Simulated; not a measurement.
**SnAs: density, localisation and related maps**

Input file:

```
crystal:
  lattice:
    - [0.0, 2.89418545, 2.89418545]
    - [2.89418545, 0.0, 2.89418545]
    - [2.89418545, 2.89418545, 0.0]
  atoms:
    - { symbol: Sn, position: [0.0, 0.0, 0.0] }
    - { symbol: As, position: [0.5, 0.5, 0.5] }
basis:
  ecutwfc: 420
kpoints:
  mp_grid: { grid: [12, 12, 12] }
hamiltonian:
  xc: pbe
scf:
  occupations: { method: gaussian, width: 0.1 }
output:
  forces: true
  stress: true
  eigenvalues: true
  populations: true
  write_density: true
  write_potential: true
  elf: true
  volumetric_format: npy
```

Run with:

```sh
dft run input.yaml --threads 1 --pin off --max-ram 1331MiB --backend cpu --events-out ev --progress --plain --runs-dir out
```

Below, planes, directions and counts refer to the conventional cell (a = 5.79 Å, b = 5.79 Å, c = 5.79 Å, α = 90.00°, β = 90.00°, γ = 90.00°).

Space group Fm-3m; changed on purpose from its base cell (strained and moved within the space group); computed without spin polarisation.

Method: DFT PBE, scalar-relativistic, plane waves, PAW.

The density is the valence pseudo-density of a PAW calculation; it isn't the true density close to the nuclei.

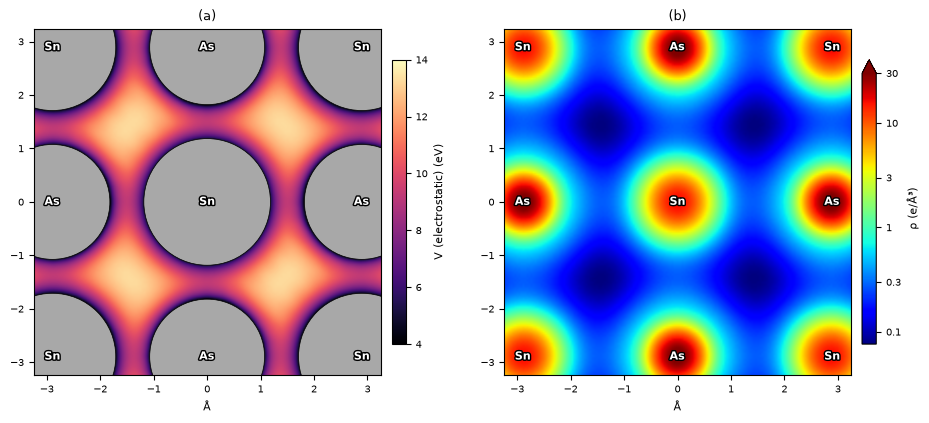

Figure 1. (a) electrostatic potential energy of an electron; (b) valence pseudo-density on the (010) plane of the conventional cell. Grey discs cover the atomic cores in the potential map.

Describe what can be read from this map.

The section cuts through Sn and As sites. Sn–As (2.89 Å): ρ at the midpoint is about 0.28 e/Å³. Between the atoms the lowest density in this plane is 0.08 e/Å³. Outside the cores the potential energy rises away from the atoms and is highest about 2.0 Å from the nearest atoms; its zero is arbitrary.

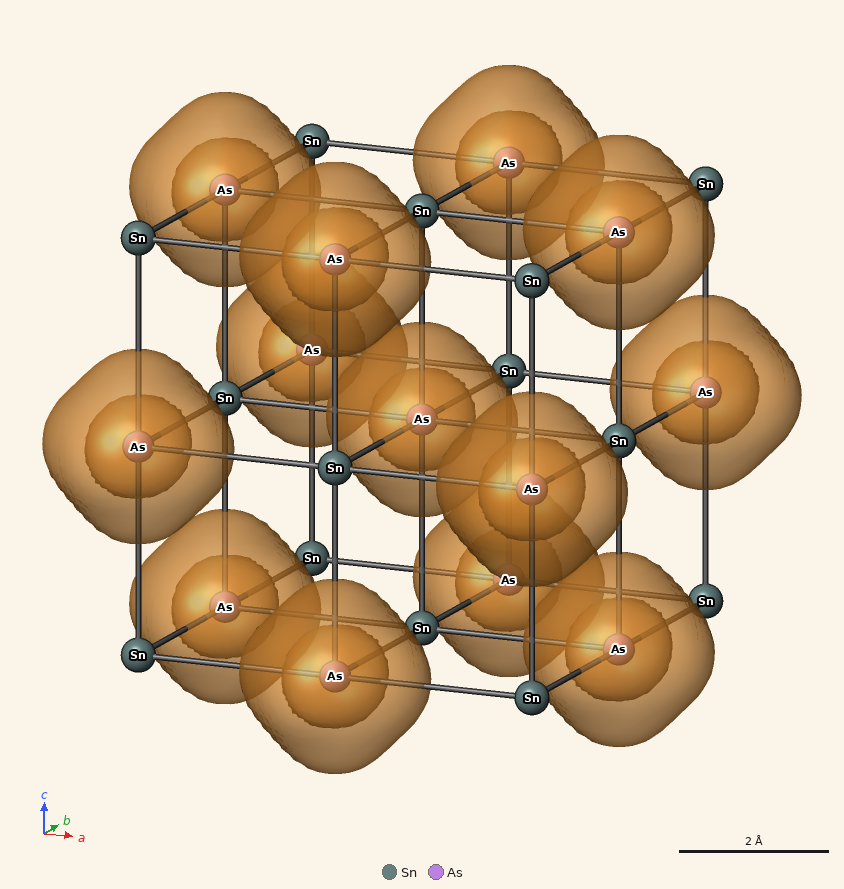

Figure 2. Isosurface of the electron localisation function at 0.6 (orange), seen slightly off an axis. Core shells and regions of very low density are left out. Sticks mark near contacts.

Where are the electrons localised?

The ELF exceeds this value in four regions wrapped around As (the valence shell of each), counted in one cell of 8 atoms. Regions shared between cells count once. Profiles from the grid: Sn–As (2.89 Å): the ELF is about 0.55 at the midpoint.

Does the calculation make it a metal, or give it a gap?

It is gapless in this calculation (a metal or semimetal).

The PBE single point behind this (2 atoms in its input) took 9.7 s of wall time on one thread (processor not recorded). The program was a development build.
